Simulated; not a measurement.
# Density of states of TlCl by PBE, r²SCAN and PBEsol

TlCl (space group Pm3̄m, No. 221); a = 3.834 Å. The same cell was run with PBE, r²SCAN and PBEsol. Each set counts from its own valence-band top. Curves are smoothed (Gaussian, σ = 0.1 eV).

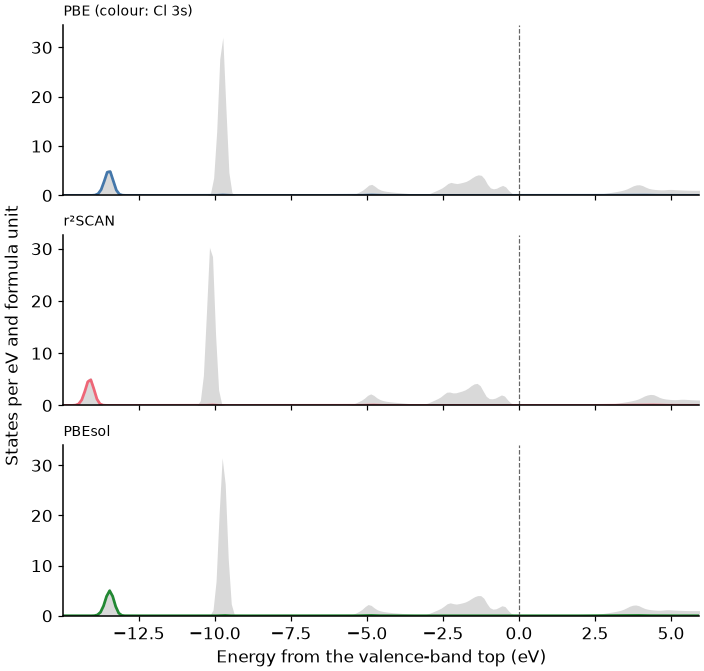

Means are taken over the group of filled bands that holds most of a shell.

| level | gap (eV) | mean energy of filled Cl 3s (eV) | mean energy of filled Tl 5d (eV) | mean energy of filled Cl 3p (eV) |
| --- | --- | --- | --- | --- |
| PBE | 2.08 | −13.49 | −9.77 | −1.81 |
| r²SCAN | 2.50 | −14.12 | −10.14 | −1.90 |
| PBEsol | 1.93 | −13.47 | −9.74 | −1.83 |

r²SCAN gives the widest gap, 2.50 eV, and PBEsol the narrowest, 1.93 eV. Counted from the valence-band top, the filled Cl 3s states lie at −13.47 eV on average with PBEsol and at −14.12 eV with r²SCAN.

Spin–orbit coupling is left out. It splits the 6p states of Tl by over 1 eV, which narrows such gaps, often by several tenths of an eV. The Tl 5d level splits in two as well.

Values given without a source come from calculations.

Wall times of the underlying runs (SCF, bands and DOS, TlCl, 2 atoms, k-mesh 8×8×8, dense mesh 12×12×12), all on 2 threads of Arm Neoverse V1, shared host:

| level | cutoff | wall time |
| --- | --- | --- |
| PBE | 420 eV | 4.2 s |
| r2SCAN | 500 eV | 8.2 s |
| PBEsol | 420 eV | 4 s |
